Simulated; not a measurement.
# Preparing ZrBrN (Pmmn) as a host crystal, part 3 of 3

Before any defect goes in: ZrBrN (Pmmn) at rest, and how it screens a charge.

Plane-wave PAW DFT, PBEsol; relaxation of the host's cell and atoms (the session's first sound run).

So far. Step 3 (Dielectric tensors of the host): The principal values of the electronic dielectric tensor are 3.89, 6.01 and 6.82. The principal values of the static dielectric tensor are 4.58, 16.29 and 25.61.

## 5. Defect free supercell relaxed from displaced atoms

This step: plane-wave PAW DFT, PBEsol; relaxation of the defect-free supercell from random displacements, a test of the host's stability.

Contents of pristine.rattled/input.yaml:

```yaml
crystal:
  lattice:
    - [10.7592779029, 0.0, 0.0]
    - [3.5864259676, 8.2047736472, 0.0]
    - [0.0, 0.0, 9.0151173924]
  atoms:
    - { symbol: Zr, position: [0.0833333333, 0.75, 0.0970203053] }
    - { symbol: Zr, position: [0.25, 0.25, 0.0970203053] }
    - { symbol: Zr, position: [0.0, 0.5, 0.9029796947] }
    - { symbol: Zr, position: [0.1666666667, 0.0, 0.9029796947] }
    - { symbol: Br, position: [0.0, 0.0, 0.6725332531] }
    - { symbol: Br, position: [0.1666666667, 0.5, 0.6725332531] }
    - { symbol: Br, position: [0.0833333333, 0.25, 0.3274667469] }
    - { symbol: Br, position: [0.25, 0.75, 0.3274667469] }
    - { symbol: "N", position: [0.0, 0.0, 0.0313968663] }
    - { symbol: "N", position: [0.1666666667, 0.5, 0.0313968663] }
    - { symbol: "N", position: [0.0833333333, 0.25, 0.9686031337] }
    - { symbol: "N", position: [0.25, 0.75, 0.9686031337] }
    - { symbol: Zr, position: [0.4166666667, 0.75, 0.0970203053] }
    - { symbol: Zr, position: [0.5833333333, 0.25, 0.0970203053] }
    - { symbol: Zr, position: [0.3333333333, 0.5, 0.9029796947] }
    - { symbol: Zr, position: [0.5, 0.0, 0.9029796947] }
    - { symbol: Br, position: [0.3333333333, 0.0, 0.6725332531] }
    - { symbol: Br, position: [0.5, 0.5, 0.6725332531] }
    - { symbol: Br, position: [0.4166666667, 0.25, 0.3274667469] }
    - { symbol: Br, position: [0.5833333333, 0.75, 0.3274667469] }
    - { symbol: "N", position: [0.3333333333, 0.0, 0.0313968663] }
    - { symbol: "N", position: [0.5, 0.5, 0.0313968663] }
    - { symbol: "N", position: [0.4166666667, 0.25, 0.9686031337] }
    - { symbol: "N", position: [0.5833333333, 0.75, 0.9686031337] }
    - { symbol: Zr, position: [0.75, 0.75, 0.0970203053] }
    - { symbol: Zr, position: [0.9166666667, 0.25, 0.0970203053] }
    - { symbol: Zr, position: [0.6666666667, 0.5, 0.9029796947] }
    - { symbol: Zr, position: [0.8333333333, 0.0, 0.9029796947] }
    - { symbol: Br, position: [0.6666666667, 0.0, 0.6725332531] }
    - { symbol: Br, position: [0.8333333333, 0.5, 0.6725332531] }
    - { symbol: Br, position: [0.75, 0.25, 0.3274667469] }
    - { symbol: Br, position: [0.9166666667, 0.75, 0.3274667469] }
    - { symbol: "N", position: [0.6666666667, 0.0, 0.0313968663] }
    - { symbol: "N", position: [0.8333333333, 0.5, 0.0313968663] }
    - { symbol: "N", position: [0.75, 0.25, 0.9686031337] }
    - { symbol: "N", position: [0.9166666667, 0.75, 0.9686031337] }
basis:
  ecutwfc: 420
  xc_grid: 2
hamiltonian:
  xc: pbesol
kpoints:
  mp_grid: { grid: [1, 1, 1] }
scf:
  occupations: { method: fermi_dirac, width: 0.01 }
  max_iter: 100
  lower_state_search: "off"
output:
  forces: true
relax:
  f_tol: 0.015
  max_steps: 120
  random_displacement: { amplitude: 0.06, seed: 1148 }
checkpoint:
  write: "../pristine.rattled.run"
  compress: false
  write_wavefunctions: false
  write_every: 100000
```

On the command line:

```sh
dft run input.yaml --threads 8 --pin off --max-ram 17899MiB --backend cpu --events-out ev --progress --plain --runs-dir out
```

Numbers of over 12 decimals in the logs are rounded to 6 here.

The program printed:

```text
[...]
Crystal: 36 atoms, lattice volume = 795.831 Å³
Basis set: ecut = 420 eV, 15533 PW (Γ), exchange–correlation on 144×120×128 points (8 copies of the dense FFT grid, shifted against one another)
Bands: 180, of which v1, the nominal top of the filled ones, is band 144 counted from 1 (143 counted from 0)
Symmetry: 1 space group operations
k-points: 1
[...]
SCF iter   1: F=—  HF=-86982.060023 eV  |F-HF|=—  |Δ(HF+E_count)|=         —  Δρ=7.40e-3  dr2=4.54e-1  ethr=1.77e-3  ⟨swp⟩=8.0  Hψ=755  notcnv=0  defer=23
[...]
SCF iter   7: F=-86981.975391 eV  HF=-86981.975390 eV  |F-HF|=7.47e-7  |Δ(HF+E_count)|=   6.48e-6  Δρ=1.68e-5  dr2=3.23e-6  ethr=1.95e-9  ⟨swp⟩=5.0  Hψ=606  notcnv=0
SCF 1 converged in 7 iterations: F = -86981.975391 eV  dr2 = 3.23e-6
[...]
relax step   1: F+E_penalty+E_count = -86981.97539107 eV  Δ(F+E_penalty+E_count) = +0.000e0 eV  max|allowed force component| = 1.484e0 eV/Å  Δτ_max = 0.0000 Å  (7 SCF iters, dr2 threshold 5.63e-6 eV, accepted)
[...]
relax step   2: F+E_penalty+E_count = -86982.10674557 eV  Δ(F+E_penalty+E_count) = -1.314e-1 eV  max|allowed force component| = 1.445e0 eV/Å  Δτ_max = 0.1577 Å  (7 SCF iters, dr2 threshold 1.00e-4 eV, accepted)
relax step   3: F+E_penalty+E_count = -86982.83000724 eV  Δ(F+E_penalty+E_count) = -7.233e-1 eV  max|allowed force component| = 8.688e-2 eV/Å  Δτ_max = 0.2000 Å  (6 SCF iters, dr2 threshold 1.00e-4 eV, accepted)
relax step   4: F+E_penalty+E_count = -86982.84640842 eV  Δ(F+E_penalty+E_count) = -1.640e-2 eV  max|allowed force component| = 7.288e-2 eV/Å  Δτ_max = 0.2000 Å  (8 SCF iters, dr2 threshold 4.72e-7 eV, accepted)
relax step   5: F+E_penalty+E_count = -86982.85877369 eV  Δ(F+E_penalty+E_count) = -1.237e-2 eV  max|allowed force component| = 1.129e-2 eV/Å  Δτ_max = 0.0933 Å  (7 SCF iters, dr2 threshold 3.32e-7 eV, accepted)
relax step   6: F+E_penalty+E_count = -86982.85877378 eV  Δ(F+E_penalty+E_count) = -9.057e-8 eV  max|allowed force component| = 1.128e-2 eV/Å  Δτ_max = 0.0000 Å  (3 SCF iters, accepted)
relax step   7: F+E_penalty+E_count = -86982.85922754 eV  Δ(F+E_penalty+E_count) = -4.538e-4 eV  max|allowed force component| = 1.065e-2 eV/Å  Δτ_max = 0.0223 Å  (7 SCF iters, accepted)
relax step   8: F+E_penalty+E_count = -86982.85940833 eV  Δ(F+E_penalty+E_count) = -1.808e-4 eV  max|allowed force component| = 9.423e-3 eV/Å  Δτ_max = 0.0138 Å  (6 SCF iters, accepted)
SCF iter   1: F=—  HF=-86982.858684 eV  |F-HF|=—  |Δ(HF+E_count)|=         —  Δρ=2.10e-4  dr2=3.68e-4  ethr=1.31e-6  ⟨swp⟩=3.0  Hψ=395  notcnv=0  defer=29
[...]
SCF iter   6: F=-86982.859555 eV  HF=-86982.859555 eV  |F-HF|=2.51e-8  |Δ(HF+E_count)|=   2.03e-7  Δρ=1.79e-6  dr2=4.30e-8  ethr=3.47e-11  ⟨swp⟩=5.0  Hψ=606  notcnv=0
SCF 9 converged in 6 iterations: F = -86982.859555 eV  dr2 = 4.30e-8
relax step   9: F+E_penalty+E_count = -86982.85955535 eV  Δ(F+E_penalty+E_count) = -1.470e-4 eV  max|allowed force component| = 7.528e-3 eV/Å  Δτ_max = 0.0161 Å  (6 SCF iters, accepted)
SCF converged after 6 iterations
Free energy (F): -86982.859555 eV
[...]
Internal energy: -86982.859555 eV  (E = F + TS)
E sigma→0 (E₀):  -86982.859555 eV
Fermi energy:    6.847381 eV
[...]
--- Forces (eV/Å), atoms counted from 1 ---
  atom   1  Zr    -0.00617631     0.00060115     0.00075518
  atom   2  Zr    -0.00114617    -0.00095898     0.00168429
  atom   3  Zr    -0.00535194     0.00017969    -0.00354379
  atom   4  Zr    -0.00752760    -0.00307298     0.00036821
  atom   5  Br    -0.00022071     0.00042195     0.00037961
  atom   6  Br     0.00169505     0.00030230     0.00052268
  atom   7  Br    -0.00154124    -0.00090860    -0.00093663
  atom   8  Br     0.00128563    -0.00117331    -0.00097750
  atom   9  N      0.00236780    -0.00091236    -0.00079861
  atom  10  N      0.00335589     0.00198846    -0.00031690
  atom  11  N      0.00116575     0.00252832     0.00126853
  atom  12  N      0.00434713     0.00072438    -0.00283379
  atom  13  Zr    -0.00406932    -0.00143885     0.00296727
  atom  14  Zr     0.00155787     0.00354626    -0.00094567
  atom  15  Zr    -0.00296079     0.00016216    -0.00094050
  atom  16  Zr     0.00166701     0.00137920    -0.00033329
  atom  17  Br     0.00104847     0.00189183     0.00044661
  atom  18  Br     0.00069447    -0.00070777    -0.00045131
  atom  19  Br    -0.00004900    -0.00009098    -0.00104711
  atom  20  Br     0.00078349    -0.00127248    -0.00079897
  atom  21  N      0.00357060     0.00084043     0.00090995
  atom  22  N      0.00096457    -0.00054591     0.00027558
  atom  23  N      0.00107373    -0.00108481    -0.00436887
  atom  24  N     -0.00037040    -0.00631008    -0.00126461
  atom  25  Zr    -0.00241352     0.00351928     0.00065320
  atom  26  Zr     0.00032339     0.00087049     0.00249673
  atom  27  Zr    -0.00009417     0.00335661    -0.00210804
  atom  28  Zr     0.00061097     0.00199196     0.00088289
  atom  29  Br     0.00048176    -0.00068206     0.00064452
  atom  30  Br     0.00022899     0.00097414     0.00148882
  atom  31  Br    -0.00014918     0.00209826     0.00019606
  atom  32  Br     0.00141839    -0.00231932    -0.00011504
  atom  33  N     -0.00028451    -0.00104897    -0.00158431
  atom  34  N      0.00227819    -0.00180754     0.00219496
  atom  35  N      0.00017552    -0.00309863     0.00290173
  atom  36  N      0.00125801     0.00005867     0.00232985
  max |Σ_I F_I| component: 2.15e-6 eV/Å
--- Relaxed structure (9 steps of the walk, 9 accepted, 0 SCFs on fresh bases) ---
  F+E_penalty+E_count = -86982.85955535 eV   max|allowed force component| = 7.528e-3 eV/Å
  atoms:
    - { symbol: Zr, position: [0.083202, 0.750649, 0.097733] }
    - { symbol: Zr, position: [0.249836, 0.250622, 0.097805] }
    - { symbol: Zr, position: [-7.368319771222653e-5, 0.500559, 0.901189] }
    - { symbol: Zr, position: [0.166600, 0.000585, 0.901188] }
    - { symbol: Br, position: [8.445789416154554e-5, -9.74218425045697e-5, 0.670065] }
    - { symbol: Br, position: [0.166847, 0.499547, 0.670167] }
    - { symbol: Br, position: [0.082658, 0.252102, 0.328814] }
    - { symbol: Br, position: [0.249430, 0.751597, 0.328875] }
    - { symbol: N, position: [-0.000214, 0.000601, 0.027958] }
    - { symbol: N, position: [0.166447, 0.500582, 0.028102] }
    - { symbol: N, position: [0.083188, 0.250505, 0.970853] }
    - { symbol: N, position: [0.249820, 0.750545, 0.971021] }
    - { symbol: Zr, position: [0.416571, 0.750601, 0.097807] }
    - { symbol: Zr, position: [0.583245, 0.250470, 0.097794] }
    - { symbol: Zr, position: [0.333240, 0.500578, 0.901317] }
    - { symbol: Zr, position: [0.499851, 0.000567, 0.901241] }
    - { symbol: Br, position: [0.333454, -0.000308, 0.670134] }
    - { symbol: Br, position: [0.499468, 0.501455, 0.670201] }
    - { symbol: Br, position: [0.416532, 0.250560, 0.328908] }
    - { symbol: Br, position: [0.583444, 0.749755, 0.328850] }
    - { symbol: N, position: [0.333122, 0.000593, 0.028095] }
    - { symbol: N, position: [0.499847, 0.500573, 0.028150] }
    - { symbol: N, position: [0.416483, 0.250585, 0.971067] }
    - { symbol: N, position: [0.583122, 0.750681, 0.970952] }
    - { symbol: Zr, position: [0.749931, 0.750528, 0.097698] }
    - { symbol: Zr, position: [0.916530, 0.250540, 0.097650] }
    - { symbol: Zr, position: [0.666522, 0.500543, 0.901218] }
    - { symbol: Zr, position: [0.833201, 0.000547, 0.901107] }
    - { symbol: Br, position: [0.665999, 0.001855, 0.670088] }
    - { symbol: Br, position: [0.833137, 0.500548, 0.670089] }
    - { symbol: Br, position: [0.750375, 0.249138, 0.328784] }
    - { symbol: Br, position: [0.916213, 0.751270, 0.328781] }
    - { symbol: N, position: [0.666529, 0.000569, 0.028011] }
    - { symbol: N, position: [0.833149, 0.500593, 0.027972] }
    - { symbol: N, position: [0.749795, 0.250630, 0.970806] }
    - { symbol: N, position: [0.916501, 0.750571, 0.970768] }
```

Elapsed: 15 s, on 8 threads of Arm Neoverse V1, shared host; peak memory 0.84 GiB.

The steps of the relaxation:

```csv
step,energy less that of the first step (eV),largest force component (eV/Å)
1,0.0000,1.4842
2,-0.1314,1.4454
3,-0.8546,0.0869
4,-0.8710,0.0729
5,-0.8834,0.0113
6,-0.8834,0.0113
7,-0.8838,0.0106
8,-0.8840,0.0094
9,-0.8842,0.0075
```

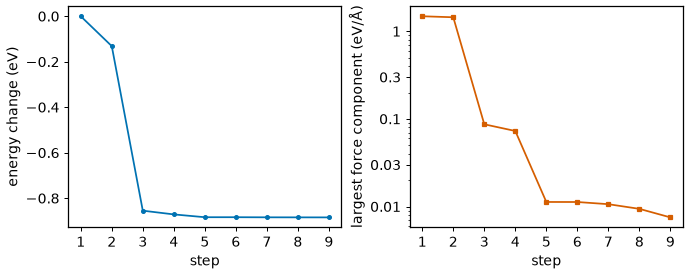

Energy and largest force along the relaxation.

The atoms that moved most (Å, from the sites as typed, ahead of the random displacement, the mean shift of all atoms taken out):

```csv
atom,dx,dy,dz,length
N23,0.000,0.000,0.027,0.027
N12,0.000,0.000,0.026,0.026
N9,0.000,0.000,-0.026,0.026
N34,0.000,0.000,-0.026,0.026
N24,0.000,0.001,0.026,0.026
N33,0.000,0.000,-0.026,0.026
N21,0.000,0.000,-0.025,0.025
N10,-0.001,0.000,-0.025,0.025
```

Final coordinates:

```xyz
36
Lattice="10.7593 0.0000 0.0000 3.5864 8.2048 0.0000 0.0000 0.0000 9.0151" Properties=species:S:1:pos:R:3 pbc="T T T"
Zr    3.5873    6.1589    0.8811
Zr    3.5869    2.0563    0.8817
Zr    1.7944    4.1070    8.1243
Zr    1.7946    0.0048    8.1243
Br    0.0006   -0.0008    6.0407
Br    3.5867    4.0987    6.0416
Br    1.7935    2.0684    2.9643
Br    5.3792    6.1667    2.9648
N    -0.0001    0.0049    0.2520
N     3.5861    4.1072    0.2533
N     1.7935    2.0553    8.7524
N     5.3797    6.1581    8.7539
Zr    7.1740    6.1585    0.8817
Zr    7.1736    2.0550    0.8816
Zr    5.3807    4.1071    8.1255
Zr    5.3801    0.0047    8.1248
Br    3.5866   -0.0025    6.0413
Br    7.1723    4.1143    6.0419
Br    5.3802    2.0558    2.9651
Br    8.9664    6.1516    2.9646
N     3.5863    0.0049    0.2533
N     7.1733    4.1071    0.2538
N     5.3798    2.0560    8.7543
N     8.9662    6.1592    8.7532
Zr   10.7604    6.1579    0.8808
Zr   10.7597    2.0556    0.8803
Zr    8.9665    4.1068    8.1246
Zr    8.9666    0.0045    8.1236
Br    7.1723    0.0152    6.0409
Br   10.7591    4.1069    6.0409
Br    8.9670    2.0441    2.9640
Br   12.5522    6.1640    2.9640
N     7.1734    0.0047    0.2525
N    10.7594    4.1073    0.2522
N     8.9661    2.0564    8.7519
N    12.5528    6.1583    8.7516
```

The relaxation ends 25 meV an atom lower than the displaced start, with a largest force component of 0.0075 eV/Å.

## 6. Host on a dense mesh

This step: plane-wave PAW DFT, PBEsol; single point of the defect-free host, a test of the k-point sampling.

System of this step: ZrBrN (Pmmn). It takes space group Pmmn (No. 59, orthorhombic). The conventional cell has a = 3.586 Å, b = 4.102 Å, c = 9.015 Å, α = 90.00°, β = 90.00°, γ = 90.00°. Zr has 4 N at 2.13 Å and 2 Br at 2.74 Å nearest. Nearest to Br lie 2 Zr at 2.74 Å. Nearest to N lie 4 Zr at 2.13 Å. Farther neighbours and most contacts between anions are not listed.

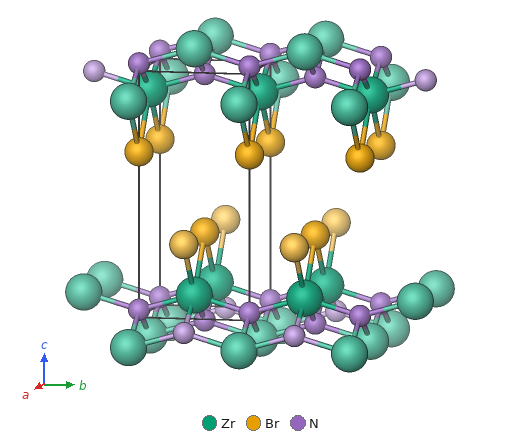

The cell of this step (zirconium teal, bromine orange, nitrogen purple). 1×2×1 cells are drawn. Some periodic images of atoms are drawn too.

Contents of dense/input.yaml:

```yaml
crystal:
  lattice:
    - [3.5864259676, 0.0, 0.0]
    - [0.0, 4.1023868236, 0.0]
    - [0.0, 0.0, 9.0151173924]
  atoms:
    - { symbol: Zr, position: [0.0, 0.5, 0.0970203053] }
    - { symbol: Zr, position: [0.5, 0.0, 0.9029796947] }
    - { symbol: Br, position: [0.0, 0.0, 0.6725332531] }
    - { symbol: Br, position: [0.5, 0.5, 0.3274667469] }
    - { symbol: "N", position: [0.0, 0.0, 0.0313968663] }
    - { symbol: "N", position: [0.5, 0.5, 0.9686031337] }
basis:
  ecutwfc: 420
  xc_grid: 2
hamiltonian:
  xc: pbesol
kpoints:
  mp_grid: { grid: [8, 7, 3] }
scf:
  occupations: { method: fermi_dirac, width: 0.01 }
  max_iter: 100
  lower_state_search: "off"
checkpoint:
  write: "../dense.run"
  compress: false
  write_wavefunctions: false
  write_every: 100000
```

The program printed:

```text
[...]
Crystal: 6 atoms, lattice volume = 132.639 Å³
Basis set: ecut = 420 eV, 2585 PW (Γ), exchange–correlation on 48×60×128 points (8 copies of the dense FFT grid, shifted against one another)
Bands: 30, of which v1, the nominal top of the filled ones, is band 24 counted from 1 (23 counted from 0)
Symmetry: 8 space group operations
[...]
k-points: 40 of 168
[...]
SCF iter   1: F=—  HF=-14497.404388 eV  |F-HF|=—  |Δ(HF+E_count)|=         —  Δρ=8.77e-3  dr2=1.13e-1  ethr=1.77e-3  ⟨swp⟩=6.9  Hψ=5773  notcnv=0
[...]
SCF iter   7: F=-14497.383081 eV  HF=-14497.383081 eV  |F-HF|=9.41e-8  |Δ(HF+E_count)|=   3.93e-7  Δρ=5.84e-6  dr2=9.54e-8  ethr=2.08e-10  ⟨swp⟩=2.0  Hψ=3598  notcnv=0
SCF 1 converged in 7 iterations: F = -14497.383081 eV  dr2 = 9.54e-8
[...]
SCF converged after 7 iterations
Free energy (F): -14497.383081 eV
[...]
Internal energy: -14497.383081 eV  (E = F + TS)
E sigma→0 (E₀):  -14497.383081 eV
Fermi energy:    6.805562 eV
[...]
```

Run time: 1.4 s. Hardware: 8 threads; peak memory 0.59 GiB.

## 7. Defect free supercell at the zone centre

System of this step: ZrBrN (Pmmn). The structure is orthorhombic, space group Pmmn (No. 59). Conventional cell: a = 3.586 Å, b = 4.102 Å, c = 9.015 Å, α = 90.00°, β = 90.00°, γ = 90.00°. Nearest to Zr lie 4 N at 2.13 Å and 2 Br at 2.74 Å. Nearest to Br lie 2 Zr at 2.74 Å. N has 4 Zr at 2.13 Å nearest. Farther neighbours and most contacts between anions are not listed.

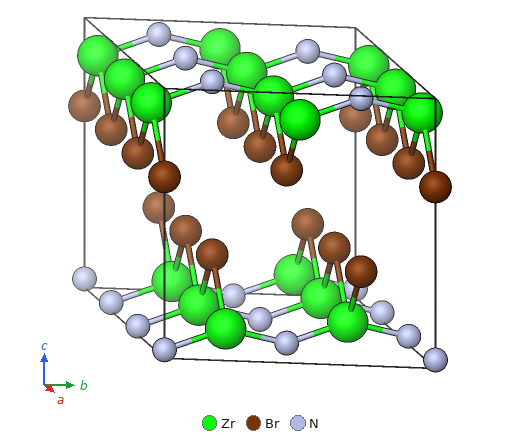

The cell of this step (zirconium green, bromine brown, nitrogen light blue). Bonds to atoms that aren't drawn are left out. Some periodic images of atoms are drawn too.

pristine.sampling_gamma/input.yaml, as its differences from pristine.rattled/input.yaml of step 5:

```diff
@@ -53,10 +53,4 @@
   lower_state_search: "off"
-output:
-  forces: true
-relax:
-  f_tol: 0.015
-  max_steps: 120
-  random_displacement: { amplitude: 0.06, seed: 1148 }
 checkpoint:
-  write: "../pristine.rattled.run"
+  write: "../pristine.sampling_gamma.run"
   compress: false
```

The program printed:

```text
[...]
Crystal: 36 atoms, lattice volume = 795.831 Å³
Basis set: ecut = 420 eV, 15533 PW (Γ), exchange–correlation on 144×120×128 points (8 copies of the dense FFT grid, shifted against one another)
Bands: 180, of which v1, the nominal top of the filled ones, is band 144 counted from 1 (143 counted from 0)
Symmetry: 24 space group operations
[...]
k-points: 1
[...]
SCF iter   1: F=—  HF=-86982.903674 eV  |F-HF|=—  |Δ(HF+E_count)|=         —  Δρ=7.44e-3  dr2=4.62e-1  ethr=1.77e-3  ⟨swp⟩=7.0  Hψ=759  notcnv=0  defer=11
[...]
SCF iter   8: F=-86982.817237 eV  HF=-86982.817237 eV  |F-HF|=1.33e-8  |Δ(HF+E_count)|=   1.62e-7  Δρ=1.06e-6  dr2=1.26e-8  ethr=3.47e-11  ⟨swp⟩=3.0  Hψ=315  notcnv=0
SCF 1 converged in 8 iterations: F = -86982.817237 eV  dr2 = 1.26e-8
[...]
SCF converged after 8 iterations
Free energy (F): -86982.817237 eV
[...]
Internal energy: -86982.817237 eV  (E = F + TS)
E sigma→0 (E₀):  -86982.817237 eV
Fermi energy:    6.813875 eV
[...]
```

Wall time 1.8 s (8 threads); peak memory 0.82 GiB; 11 s of CPU time.

## 8. Defect free supercell at the quarter point

The supercell is run at one point off the zone centre, to see how far that sampling misses the dense mesh.

pristine.sampling_quarter/input.yaml, as its differences from pristine.sampling_gamma/input.yaml of step 7:

```diff
@@ -48,3 +48,3 @@
 kpoints:
-  mp_grid: { grid: [1, 1, 1] }
+  mp_grid: { grid: [1, 1, 1], shift: [0.25, 0.25, 0.25] }
 scf:
@@ -54,3 +54,3 @@
 checkpoint:
-  write: "../pristine.sampling_gamma.run"
+  write: "../pristine.sampling_quarter.run"
   compress: false
```

The program printed:

```text
[...]
Crystal: 36 atoms, lattice volume = 795.831 Å³
Basis set: ecut = 420 eV, 15533 PW (Γ), exchange–correlation on 144×120×128 points (8 copies of the dense FFT grid, shifted against one another)
Bands: 180, of which v1, the nominal top of the filled ones, is band 144 counted from 1 (143 counted from 0)
Symmetry: 12 space group operations
k-points: 1
[...]
SCF iter   1: F=—  HF=-86984.349289 eV  |F-HF|=—  |Δ(HF+E_count)|=         —  Δρ=8.68e-3  dr2=6.60e-1  ethr=1.77e-3  ⟨swp⟩=8.0  Hψ=762  notcnv=0  defer=1
[...]
SCF iter   8: F=-86984.218088 eV  HF=-86984.218088 eV  |F-HF|=4.59e-8  |Δ(HF+E_count)|=   2.11e-7  Δρ=1.69e-6  dr2=4.05e-8  ethr=3.47e-11  ⟨swp⟩=3.0  Hψ=381  notcnv=0
SCF 1 converged in 8 iterations: F = -86984.218088 eV  dr2 = 4.05e-8
[...]
SCF converged after 8 iterations
Free energy (F): -86984.218088 eV
[...]
Internal energy: -86984.218088 eV  (E = F + TS)
E sigma→0 (E₀):  -86984.218088 eV
Fermi energy:    6.878898 eV
[...]
```

Elapsed: 2 s, on 8 threads; peak memory 1.2 GiB; 12 s of CPU time.

## 9. Summary of results

| Property | Result |
| --- | --- |
| primitive cell vectors, lengths | 3.586, 4.102, 9.015 Å |
| electronic dielectric constant | principal values (3.89, 6.01, 6.82) |
| static dielectric constant | principal values (4.58, 16.29, 25.61) |
| gap on the k-mesh of the response run (PBEsol) | 1.74 eV |
| supercell relaxed in its symmetry less the displaced and relaxed one | 0.000 eV |
| energy an atom at the zone centre alone less that on the dense mesh | 0.041 eV |
| energy an atom at one point at (¼, ¼, ¼) less that on the dense mesh | 0.002 eV |

In words: Step 4: From the first step to the last the energy fell by 0.042 eV, and the largest move was 0.024 Å (N11 and 11 other atoms alike). Step 5: The energy fell by 0.884 eV from the randomly displaced start; against the sites as typed, N23 ends farthest off, by 0.03 Å, once the mean shift is taken out. The displaced cell ends within 0.01 eV of the symmetric one relaxed in its symmetry, so no lower structure shows in this supercell. The k-mesh can miss the band edges, so this gap is an upper bound at this level. All at zero temperature.

[Logs are printed without paths, hosts, clocks, repeated set-up lines and the standing remarks that a program may print on its own settings, such as how far it seeks lower states.]

[Hosts, paths, dates, database ids (printed as entryN), source tags and the programs' standing remarks are cut or masked in the printed files.]

[Runs of the host that timed out are not shown.]

[For some hosts the program warned that the k-mesh of the response run may be too coarse for force constants and the static dielectric constant; such warnings are not always shown.]

[The program warned that the k-mesh of a response run behind this text may be too coarse: force constants, and the static dielectric constant and all else formed from them, are not shown converged.]
